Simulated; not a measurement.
# CaS (Oldhamite, Fm-3m): a volume series of phonon spectra, part 2 of 3

Which modes of CaS (Oldhamite) drive its thermal expansion?

What experiment has found for this phase:
- heat capacity C_P per formula unit 47.4 J/mol/K near room temperature (given in “High-Throughput Prediction of Finite-Temperature Properties using the Quasi-Harmonic Approximation”, 2016, arXiv:1603.06924)

DFT LDA, scalar-relativistic, plane waves, PAW.

So far. Step 2 (Probe on a coarse mesh): The start is under -3.8 GPa at this level and looks like an insulator or semiconductor on this mesh. Step 4 (Tight relaxation): The residual pressure is 0.0097 GPa, small enough for phonons.

The database entry behind the starting cell differs from later determinations by our own check (0.1 to 0.3 % short, probably kX units), so it need not match the best structure at ambient conditions.

## Step 5: Phonons, V/V0 1

Phonons at this volume give one point of F(V, T); meshes stay fixed along the series.

Input file input.yaml:

```yaml
crystal:
  lattice:
    - [0.0, 2.7818840338, 2.7818840338]
    - [2.7818840338, 0.0, 2.7818840338]
    - [2.7818840338, 2.7818840338, 0.0]
  atoms:
    - { symbol: Ca, position: [0.0, 0.0, 0.0] }
    - { symbol: S, position: [0.5, 0.5, 0.5] }
kpoints:
  mp_grid: { grid: [8, 8, 8] }
hamiltonian:
  xc: lda
scf:
  occupations: { method: fixed }
output:
  eigenvalues: true
phonons:
  method: dfpt
  dielectric: true
  rigid_motions: translations
  qmesh: [4, 4, 4]
  temperatures: { t_max: 1000, t_step: 50 }
  qpath:
    path:
      - [[0.0, 0.0, 0.0], [0.5, 0.0, 0.5], [0.625, 0.25, 0.625]]
      - [[0.375, 0.375, 0.75], [0.0, 0.0, 0.0], [0.5, 0.5, 0.5], [0.5, 0.25, 0.75], [0.5, 0.0, 0.5]]
    npoints: 10
```

On the command line:

```bash
$ dft run input.yaml --threads 4 --pin off --max-ram 16384MiB --backend cpu --events-out ev --progress --plain --runs-dir out
```

Numbers of over 12 decimals in the logs are rounded to 6 here.

The log of the run:

```text
[...]
Crystal: 2 atoms, lattice volume = 43.057 Å³
Basis set: ecut = 420 eV, 869 PW (Γ), exchange–correlation on 54×54×54 points (8 copies of the dense FFT grid, shifted against one another)
Bands: 12, of which v1, the nominal top of the filled ones, is band 8 counted from 1 (7 counted from 0)
Symmetry: 48 space group operations
k-points: 59 of 512 (irreducible under 8 space group operations, time reversal used)
[...]
SCF iter   1: F=—  HF=-2646.704881 eV  |F-HF|=—  |Δ(HF+E_count)|=         —  Δρ=5.88e-3  dr2=1.42e-2  ethr=1.77e-3  ⟨swp⟩=4.4  Hψ=4022  notcnv=0  defer=37
[...]
SCF iter   7: F=-2646.700364 eV  HF=-2646.700364 eV  |F-HF|=1.18e-11  |Δ(HF+E_count)|=  8.89e-10  Δρ=2.69e-7  dr2=1.88e-11  ethr=1.00e-12  ⟨swp⟩=6.2  Hψ=4573  notcnv=0
SCF 1 converged in 7 iterations: F = -2646.700364 eV  dr2 = 1.88e-11
[...]
DFPT response loops at Γ: preconditioner auto → none (the input reference at scf.mixing.eps_inf says where Resta's filter doesn't serve); β = 0.50; Broyden in place of MSR1
── the response to a field inside a basis, on 8×8×8 k-points: an SCF that follows is theirs, and a resumed run solves both again ──
Bands: 9, of which v1, the nominal top of the filled ones, is band 8 counted from 1 (7 counted from 0)
k-points: 60 of 512 (irreducible under 12 space group operations)
[...]
Eigensolver: Dense (60 Hₖ)
SCF iter   1: F=—  HF=-2646.699244 eV  |F-HF|=—  |Δ(HF+E_count)|=         —  Δρ=8.00e-5  dr2=3.50e-7  ethr=1.00e-1
[...]
SCF iter   2: F=-2646.699244 eV  HF=-2646.699244 eV  |F-HF|=1.42e-7  |Δ(HF+E_count)|=   4.18e-7  Δρ=4.04e-5  dr2=8.57e-8  ethr=2.19e-9
SCF 1 converged in 2 iterations: F = -2646.699244 eV  dr2 = 8.57e-8
[...]
NSCF: frozen V_eff on 29 k-points
[...]
DFPT response loops at q = (0, 0, -0.5) (fractional): preconditioner auto → Resta (q_TF=auto, 2.313 Å⁻¹)  ε∞=5.5 (no band partly filled); β = 1.00, the filter's whole step (`scf.mixing.beta` (0.50) is not read by the response loops at its default; to damp them type it under 1.00, their step now; it binds the ground state too); Broyden in place of MSR1
[...]
SCF converged after 7 iterations
Free energy (F): -2646.700364 eV
[...]
Internal energy: -2646.700364 eV  (E = F + TS)
E sigma→0 (E₀):  -2646.700364 eV
Fermi energy:    6.494334 eV
[...]
--- Band table (eV; the first three rows and the last of 59) ---
  k-point 0: bands = [... 4 lower, -5.0496, 6.4943, 6.4943, 6.4943, 10.4319, 10.4319, 10.4319, 10.8220]
  k-point 1: bands = [... 4 lower, -4.9182, 5.7593, 6.2236, 6.2236, 10.4743, 10.6855, 10.6855, 11.5990]
  k-point 2: bands = [... 4 lower, -4.5838, 4.4761, 5.7074, 5.7074, 10.6234, 11.3254, 11.3254, 12.7442]
  k-point 58: bands = [... 4 lower, -4.1785, 4.5383, 4.5383, 4.7537, 11.2028, 11.2028, 12.5165, 13.0701]
--- Phonons (Γ-DFPT): 2 representative perturbations + reference, on 59 of 512 k-points (Σ response iterations 6) ---
  k mesh reduced under 8 symmetry operations, with k and −k counted as one. Each operation leaves every solved perturbation unchanged. A smaller set is not considered because the run solves the response to a homogeneous field
  ASR residual: 1.123e-4 → 0.000e0 eV/Å²; symmetrization residual: 7.138e-8 eV/Å²
  ASR residual per site (eV/Å²): 3.40e-5 1.12e-4
  Γ frequencies (cm⁻¹): 0.00 0.00 0.00 242.55 242.55 242.55
  ε∞ (high-frequency dielectric tensor):
        5.396721    -0.000000    -0.000000
       -0.000000     5.396721     0.000000
       -0.000000     0.000000     5.396721
  ε⁰ (static dielectric tensor: ions relaxed, cell fixed):
       11.432577    -0.000000     0.000000
       -0.000000    11.432577     0.000000
        0.000000     0.000000    11.432577
  ε⁰ − ε∞ (ionic part):
        6.035855     0.000000     0.000000
        0.000000     6.035855     0.000000
        0.000000     0.000000     6.035855
  softest optical mode at Γ: 242.55 cm⁻¹; the repairs (sum rule, projections) moved no ω² at Γ by more than (0.98 cm⁻¹)²
  Born effective charges Z* (e; rows j = field, columns β = displacement):
    site 0:
         2.35251   -0.00000    0.00000
         0.00000    2.35251    0.00000
         0.00000    0.00000    2.35251
    site 1:
        -2.35251    0.00000   -0.00000
        -0.00000   -2.35251   -0.00000
        -0.00000   -0.00000   -2.35251
  Z* charge neutrality: 1.787e-4 e pre-enforcement
  solved inside a basis spanned on kpoints, on 8×8×8 k-points, its susceptibility summed on 12×12×12: ε∞ is read to err by 1.4e-2, Z* by 1.1e-2 e (field_mesh: kpoints solves on kpoints); Z* is corrected for what the basis lacks
  optical modes at Γ without the LO–TO term, one row a degenerate level:
      ω (cm⁻¹)  modes    IR ((D/Å)²/amu)
        242.55      3            21.5050
  optical modes at Γ + LO–TO along q̂ = [1.0000, 0.0000, 0.0000]:
      ω (cm⁻¹)  modes    IR ((D/Å)²/amu)
        242.55      2            14.3367
        353.02      1             7.1683
  optical modes at Γ + LO–TO along q̂ = [0.0000, 1.0000, 0.0000]:
      ω (cm⁻¹)  modes    IR ((D/Å)²/amu)
        242.55      2            14.3367
        353.02      1             7.1683
  optical modes at Γ + LO–TO along q̂ = [0.0000, 0.0000, 1.0000]:
      ω (cm⁻¹)  modes    IR ((D/Å)²/amu)
        242.55      2            14.3367
        353.02      1             7.1683
--- Phonons (arbitrary-q DFPT): 8 irreducible q on the 4×4×4 mesh ---
  q = [0.0000, 0.0000, 0.0000] (star 1, of the zone-centre solve; hermiticity 3.70e-8, symmetrization 8.07e-15): -0.00 -0.00 0.00 242.55 242.55 242.55
  q = [0.0000, 0.0000, 0.2500] (star 8, 2 solved perturbations on 288 of 512 k-point pairs; hermiticity 5.21e-7, symmetrization 6.88e-14): 108.62 108.62 159.30 234.75 234.75 338.03
[...]
q = [0.0000, 0.2500, 0.2500] (star 6, 4 solved perturbations in 528 linear systems a pass and spin channel, the states on 164 of 512 k-point pairs; hermiticity 1.34e-6, symmetrization 2.79e-14): 90.04 90.04 192.05 247.75 247.75 288.26
[...]
sum rule: each row above includes the acoustic sum rule's correction from the zone centre's row sums; it moved no ω² by more than (0.98 cm⁻¹)²
  mesh force constants: q→R imaginary residual 3.87e-18; ASR residual 1.123e-4 → 0.000e0 eV/Å²; symmetrization residual 4.441e-15 eV/Å²
  interpolated dispersion: 63 rows × 6 modes
  density of states and harmonic sums: on the 20×20×20 q-mesh, interpolated from the force constants of a 4×4×4 supercell (with the dipole–dipole term)
  largest difference from the sums on the solved wave vectors: F 1.08e-2 eV, S 1.49e-5 and C_V 3.99e-6 eV/K
  zero-point energy: 0.077369 eV/cell   skipped modes (ω ≤ 0): 3   left out of the sums: 6.25e-5 of the cell's modes: C_V's classical limit lies that fraction below 3 k_B per atom; for a crystal, a wire or a layer, F and S can be off by more, and a phonons.interpolated_qmesh denser along its periods is the remedy for the sampling
```

Elapsed: 39 s, on 4 threads of Intel Xeon Platinum 8488C (Sapphire Rapids), shared host; peak memory 0.94 GiB; 2.4 min of CPU time.

This step gave:

```yaml
gamma_frequencies: 0, 0, 0, 242.6, 242.6, 242.6 cm⁻¹ (negative: imaginary)
lowest_frequency_on_the_path: 0 cm⁻¹
zero_point_energy: 0.07737 eV/cell
point_group: m-3m
highest_frequency: 353 cm⁻¹
debye_temperature_from_the_second_moment: 401 K
```

LO-TO term included. Phonon branches along the path, in cm⁻¹:

```csv
point,branch 1,branch 2,branch 3,branch 4,branch 5,branch 6
Γ,0,0,0,242,242,353
X,122,122,185,250,250,267
U,150,173,188,235,263,263
jump to K,150,173,188,235,263,263
Γ,0,0,0,242,242,353
L,173,173,209,209,272,284
W,161,161,206,232,260,260
X,122,122,185,250,250,267
```

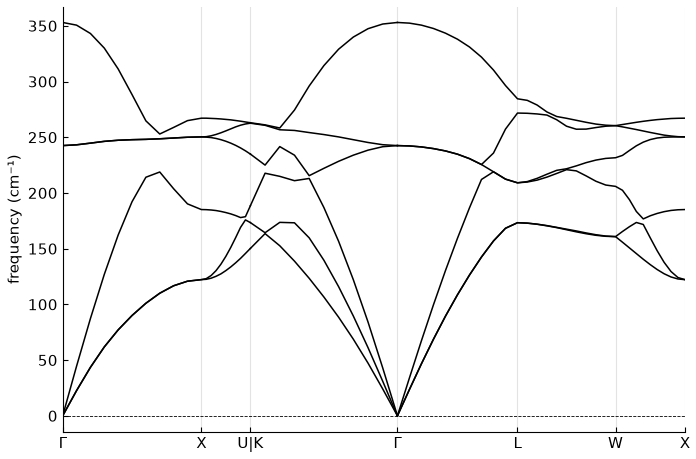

Phonon branches along the path.

The phonon density of states has structure finer than the step of the table below, so its rows give means over 20 cm⁻¹, whole bins alone (the curve runs from 2.5 to 352 cm⁻¹). Peaks (cm⁻¹: height): 172.5: 0.0627, 212.5: 0.0662, 247.5: 0.0663, 262.5: 0.0617.

Tetrahedra on 20 20 20, mean over bins of 5 cm⁻¹. The phonon density of states by wavenumber; means over each step:

| wavenumber (cm⁻¹) | phonon density of states (1/cm⁻¹/cell) |
| --- | --- |
| 20 | 1.7e-4 |
| 40 | 7.8e-4 |
| 60 | 0.00202 |
| 80 | 0.00431 |
| 100 | 0.00841 |
| 120 | 0.0168 |
| 140 | 0.0243 |
| 160 | 0.0343 |
| 180 | 0.0205 |
| 200 | 0.0201 |
| 220 | 0.0361 |
| 240 | 0.0531 |
| 260 | 0.0492 |
| 280 | 0.0131 |
| 300 | 0.00771 |
| 320 | 0.00554 |
| 340 | 0.00332 |

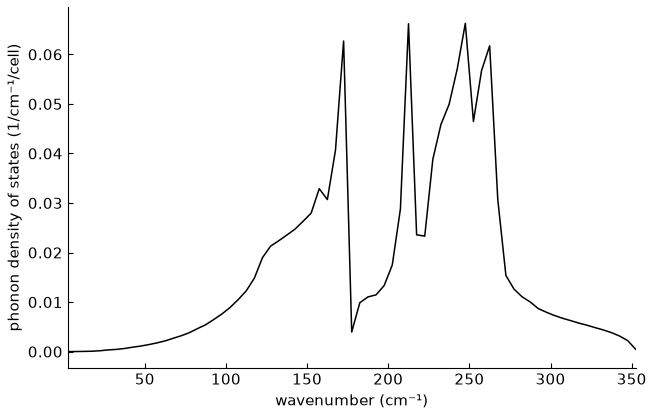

Phonon density of states against wavenumber.

Harmonic. Thermo, by row:

| T (K) | F_vib (meV/atom) | S (J/mol-atom/K) | C_V (J/mol-atom/K) |
| --- | --- | --- | --- |
| 0 | 38.68 | 0 | 0 |
| 50 | 38.54 | 1.2 | 3.607 |
| 100 | 36.63 | 6.607 | 12.67 |
| 150 | 31.57 | 12.87 | 17.94 |
| 200 | 23.42 | 18.43 | 20.59 |
| 250 | 12.61 | 23.19 | 22.01 |
| 300 | -0.5 | 27.29 | 22.85 |
| 350 | -15.58 | 30.85 | 23.38 |
| 400 | -32.4 | 34 | 23.73 |
| 450 | -50.76 | 36.81 | 23.98 |
| 500 | -70.5 | 39.34 | 24.16 |
| 550 | -91.5 | 41.65 | 24.29 |
| 600 | -113.6 | 43.77 | 24.39 |
| 650 | -136.8 | 45.73 | 24.47 |
| 700 | -161 | 47.54 | 24.54 |
| 750 | -186.1 | 49.24 | 24.59 |
| 800 | -212 | 50.83 | 24.63 |
| 850 | -238.8 | 52.32 | 24.67 |
| 900 | -266.2 | 53.73 | 24.7 |
| 950 | -294.4 | 55.07 | 24.72 |
| 1000 | -323.3 | 56.34 | 24.74 |

The modes has structure finer than the step of the table below, so its rows give means over 20 cm⁻¹, whole bins alone (the curve runs from -10 to 373 cm⁻¹). Peaks (cm⁻¹: height): Ca 172.9: 0.0418, 209.0: 0.0168, 245.1: 0.0256; S 160.9: 0.00895, 211.4: 0.0344, 247.6: 0.0368, 262.0: 0.0399.

Phonopy on the run's constants, 17x17x17 mesh, Gaussian sigma 2.7 cm⁻¹. The modes by wavenumber; means over each step; values in 1/cm⁻¹/cell:

| wavenumber (cm⁻¹) | Ca | S |
| --- | --- | --- |
| 0 | 1.7e-5 | 1.3e-5 |
| 20 | 1.3e-4 | 1.0e-4 |
| 40 | 4.6e-4 | 3.6e-4 |
| 60 | 0.00111 | 8.5e-4 |
| 80 | 0.00251 | 0.00185 |
| 100 | 0.00497 | 0.00341 |
| 120 | 0.0104 | 0.00650 |
| 140 | 0.0157 | 0.00839 |
| 160 | 0.0247 | 0.00864 |
| 180 | 0.0173 | 0.00453 |
| 200 | 0.00989 | 0.00976 |
| 220 | 0.0117 | 0.0249 |
| 240 | 0.0207 | 0.0320 |
| 260 | 0.0174 | 0.0321 |
| 280 | 0.00511 | 0.00766 |
| 300 | 0.00358 | 0.00407 |
| 320 | 0.00259 | 0.00296 |
| 340 | 0.00156 | 0.00186 |
| 360 | 1.1e-4 | 1.4e-4 |

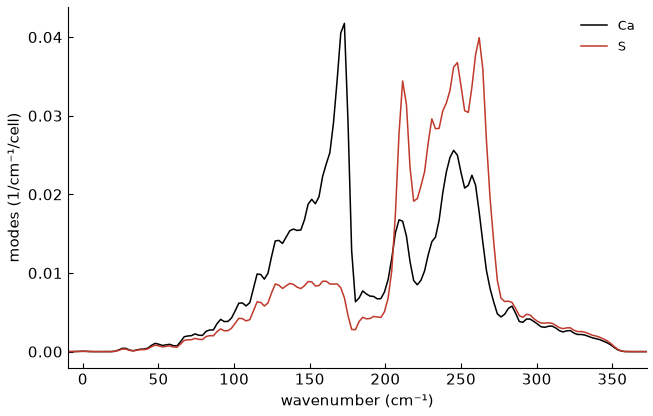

Modes, plotted against wavenumber.

Born charge (rows field, columns displacement) (e), principal values of the symmetric part by kind of site:

```
atom  atoms with these values    low  middle   high   mean
 Ca1                        1   2.35    2.35   2.35   2.35
  S2                        1  -2.35   -2.35  -2.35  -2.35
```

In full for S2:

```
-2.35  0.00  0.00
 0.00 -2.35  0.00
 0.00  0.00 -2.35
```

ε∞:

```
5.40 0.00 0.00
0.00 5.40 0.00
0.00 0.00 5.40
```

No LO-TO term. Modes at Γ, with each element's share of the kinetic energy:

```
mode  frequency (cm⁻¹)  symmetry  Ca %  S %
   1               0.0       T1u    56   44
   2               0.0       T1u    56   44
   3               0.0       T1u    56   44
   4             242.5       T1u    44   56
   5             242.5       T1u    44   56
   6             242.5       T1u    44   56
```

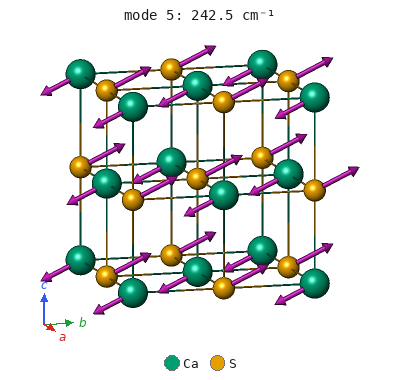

Displacement patterns of mode 5 at Γ; arrows are exaggerated. Some periodic images of atoms are drawn too.

No mode is imaginary beyond numerical noise at the solved wavevectors.

## Step 6: A cell at another volume, V/V0 1.015

Symmetry fixes every atom, so a single point at the scaled cell gives the energy and pressure of this member.

The cell differs from the one that the last finished run ended in (a 3.934 → 3.954 Å, b 3.934 → 3.954 Å, c 3.934 → 3.954 Å).

input.yaml, the sections that differ from step 5:

```yaml
crystal:
  lattice:
    - [0.0, 2.7957244807, 2.7957244807]
    - [2.7957244807, 0.0, 2.7957244807]
    - [2.7957244807, 2.7957244807, 0.0]
  atoms:
    - { symbol: Ca, position: [0.0, 0.0, 0.0] }
    - { symbol: S, position: [0.5, 0.5, 0.5] }
output:
  forces: true
  stress: true
  eigenvalues: true
# kpoints, hamiltonian, scf: as in step 5
# phonons: removed
```

The log of the run:

```text
[...]
Crystal: 2 atoms, lattice volume = 43.703 Å³
Basis set: ecut = 420 eV, 869 PW (Γ)
Bands: 12, of which v1, the nominal top of the filled ones, is band 8 counted from 1 (7 counted from 0)
Symmetry: 48 space group operations
[...]
k-points: 29 of 512
[...]
SCF iter   1: F=—  HF=-2646.703089 eV  |F-HF|=—  |Δ(HF+E_count)|=         —  Δρ=5.84e-3  dr2=1.45e-2  ethr=1.77e-3  ⟨swp⟩=4.5  Hψ=1977  notcnv=0  defer=16
[...]
SCF iter   6: F=-2646.698408 eV  HF=-2646.698408 eV  |F-HF|=2.23e-9  |Δ(HF+E_count)|=   9.18e-9  Δρ=2.79e-6  dr2=3.10e-9  ethr=2.90e-10  ⟨swp⟩=3.9  Hψ=2025  notcnv=0
SCF 1 converged in 6 iterations: F = -2646.698408 eV  dr2 = 3.10e-9
[...]
SCF converged after 6 iterations
Free energy (F): -2646.698408 eV
[...]
Internal energy: -2646.698408 eV  (E = F + TS)
E sigma→0 (E₀):  -2646.698408 eV
Fermi energy:    6.328618 eV
[...]
--- Stress (GPa, compression-positive) ---
       -0.966781      -0.000000       0.000000
        0.000000      -0.966781      -0.000000
        0.000000       0.000000      -0.966781
  P = ⅓ Tr σ = -0.9668 GPa (-9.668 kbar)
--- Band table (eV; the first three rows and the last of 29) ---
  k-point 0: bands = [... 4 lower, -5.1624, 6.3286, 6.3286, 6.3286, 10.2749, 10.2749, 10.2749, 10.5565]
  k-point 1: bands = [... 4 lower, -5.0358, 5.6033, 6.0662, 6.0662, 10.3063, 10.5235, 10.5235, 11.3461]
  k-point 2: bands = [... 4 lower, -4.7137, 4.3397, 5.5634, 5.5634, 10.4486, 11.1511, 11.1511, 12.5346]
  k-point 28: bands = [... 4 lower, -4.3164, 4.4009, 4.4009, 4.6207, 11.0252, 11.0252, 12.3058, 12.8409]
```

Elapsed: 1.4 s, on 4 threads; peak memory 0.34 GiB.

This step gave:

| Quantity | Value |
| --- | --- |
| pressure | -0.9668 GPa |
| gap on the k-mesh | 2.014 eV |
| volume per atom | 21.85 Å³ |

At this level the gap is 2.01 eV on the k-mesh of the self-consistent run, which can miss the band edges.

## Step 7: Lattice dynamics at this volume, V/V0 1.015

The same q-mesh and k-mesh are kept at every volume, so that much of their error can cancel in the differences.

input.yaml, the sections that differ from step 6:

```yaml
output:
  eigenvalues: true
phonons:
  method: dfpt
  dielectric: true
  rigid_motions: translations
  qmesh: [4, 4, 4]
  temperatures: { t_max: 1000, t_step: 50 }
  qpath:
    path:
      - [[0.0, 0.0, 0.0], [0.5, 0.0, 0.5], [0.625, 0.25, 0.625]]
      - [[0.375, 0.375, 0.75], [0.0, 0.0, 0.0], [0.5, 0.5, 0.5], [0.5, 0.25, 0.75], [0.5, 0.0, 0.5]]
    npoints: 10
# crystal, kpoints, hamiltonian, scf: as in step 6
```

The log of the run:

```text
[...]
Crystal: 2 atoms, lattice volume = 43.703 Å³
Basis set: ecut = 420 eV, 869 PW (Γ), exchange–correlation on 54×54×54 points (8 copies of the dense FFT grid, shifted against one another)
Bands: 12, of which v1, the nominal top of the filled ones, is band 8 counted from 1 (7 counted from 0)
Symmetry: 48 space group operations
k-points: 59 of 512 (irreducible under 8 space group operations, time reversal used)
[...]
optical modes at Γ + LO–TO along q̂ = [0.0000, 1.0000, 0.0000]:
      ω (cm⁻¹)  modes    IR ((D/Å)²/amu)
        234.97      2            14.3606
        347.42      1             7.1803
  optical modes at Γ + LO–TO along q̂ = [0.0000, 0.0000, 1.0000]:
      ω (cm⁻¹)  modes    IR ((D/Å)²/amu)
        234.97      2            14.3606
        347.42      1             7.1803
--- Phonons (arbitrary-q DFPT): 8 irreducible q on the 4×4×4 mesh ---
[...]
interpolated dispersion: 63 rows × 6 modes
[...]
[key lines of the parts left out:]
SCF converged after 7 iterations
Free energy (F): -2646.698409 eV
Fermi energy:    6.328666 eV
```

Elapsed: 39 s, on 4 threads; peak memory 0.94 GiB.

No mode is imaginary beyond numerical noise at the solved wavevectors. The highest zone-centre mode (no LO–TO term) moved by -3.1 % for a volume change of +1.5 %.

## Step 8: Single point at a scaled cell, V/V0 0.985

Symmetry fixes every atom, so a single point at the scaled cell gives the energy and pressure of this member.

The cell differs from the one that the last finished run ended in (a 3.954 → 3.914 Å, b 3.954 → 3.914 Å, c 3.954 → 3.914 Å).

input.yaml, the sections that differ from step 7:

```yaml
crystal:
  lattice:
    - [0.0, 2.7679044811, 2.7679044811]
    - [2.7679044811, 0.0, 2.7679044811]
    - [2.7679044811, 2.7679044811, 0.0]
  atoms:
    - { symbol: Ca, position: [0.0, 0.0, 0.0] }
    - { symbol: S, position: [0.5, 0.5, 0.5] }
output:
  forces: true
  stress: true
  eigenvalues: true
# kpoints, hamiltonian, scf: as in step 7
# phonons: removed
```

The log of the run:

```text
[...]
Crystal: 2 atoms, lattice volume = 42.411 Å³
Basis set: ecut = 420 eV, 869 PW (Γ)
Bands: 12, of which v1, the nominal top of the filled ones, is band 8 counted from 1 (7 counted from 0)
Symmetry: 48 space group operations
[...]
k-points: 29 of 512
[...]
--- Band table (eV; the first three rows and the last of 29) ---
  k-point 0: bands = [... 4 lower, -4.9334, 6.6653, 6.6653, 6.6653, 10.5927, 10.5927, 10.5927, 11.0961]
  k-point 1: bands = [... 4 lower, -4.7969, 5.9203, 6.3858, 6.3858, 10.6455, 10.8514, 10.8514, 11.7867]
  k-point 2: bands = [... 4 lower, -4.4496, 4.6168, 5.8556, 5.8556, 10.8024, 11.5040, 11.5040, 12.9594]
  k-point 28: bands = [... 4 lower, -4.0363, 4.6804, 4.6804, 4.8909, 11.3850, 11.3850, 12.7328, 13.3053]
[key lines of the parts left out:]
SCF converged after 6 iterations
Free energy (F): -2646.698224 eV
Fermi energy:    6.665287 eV
P = ⅓ Tr σ = 1.0647 GPa (10.647 kbar)
```

Wall time 0.35 s (4 threads); peak memory 0.34 GiB.

The run ends at a pressure of 1.06 GPa.

## Step 9: Lattice dynamics at this volume, V/V0 0.985

Phonons at this volume give one point of F(V, T); meshes stay fixed along the series.

input.yaml, the sections that differ from step 8:

```yaml
output:
  eigenvalues: true
phonons:
  method: dfpt
  dielectric: true
  rigid_motions: translations
  qmesh: [4, 4, 4]
  temperatures: { t_max: 1000, t_step: 50 }
  qpath:
    path:
      - [[0.0, 0.0, 0.0], [0.5, 0.0, 0.5], [0.625, 0.25, 0.625]]
      - [[0.375, 0.375, 0.75], [0.0, 0.0, 0.0], [0.5, 0.5, 0.5], [0.5, 0.25, 0.75], [0.5, 0.0, 0.5]]
    npoints: 10
# crystal, kpoints, hamiltonian, scf: as in step 8
```

The log of the run:

```text
[...]
Crystal: 2 atoms, lattice volume = 42.411 Å³
Basis set: ecut = 420 eV, 869 PW (Γ), exchange–correlation on 54×54×54 points (8 copies of the dense FFT grid, shifted against one another)
Bands: 12, of which v1, the nominal top of the filled ones, is band 8 counted from 1 (7 counted from 0)
Symmetry: 48 space group operations
k-points: 59 of 512 (irreducible under 8 space group operations, time reversal used)
[...]
optical modes at Γ + LO–TO along q̂ = [0.0000, 1.0000, 0.0000]:
      ω (cm⁻¹)  modes    IR ((D/Å)²/amu)
        250.25      2            14.3170
        358.78      1             7.1585
  optical modes at Γ + LO–TO along q̂ = [0.0000, 0.0000, 1.0000]:
      ω (cm⁻¹)  modes    IR ((D/Å)²/amu)
        250.25      2            14.3170
        358.78      1             7.1585
--- Phonons (arbitrary-q DFPT): 8 irreducible q on the 4×4×4 mesh ---
[...]
interpolated dispersion: 63 rows × 6 modes
[...]
[key lines of the parts left out:]
SCF converged after 7 iterations
Free energy (F): -2646.698225 eV
Fermi energy:    6.665343 eV
```

The job ended after 40 s (4 threads; peak memory 0.91 GiB; 2.5 min of CPU time).

No mode is imaginary beyond numerical noise at the solved wavevectors. The highest zone-centre mode (no LO–TO term) moved by +3.2 % for a volume change of -1.5 %.

(Continued in part 3 of 3.)

[Logs are printed without paths, hosts, clocks, repeated set-up lines and the standing remarks that a program may print on its own settings, such as how far it seeks lower states.]

[Hosts, paths, dates, database ids (printed as entryN), source tags and the programs' standing remarks are cut or masked in the printed files.]

[A step with changed settings may run another functional than the one named; its input shows which.]

[Of the runs on displaced cells, only some may be shown.]
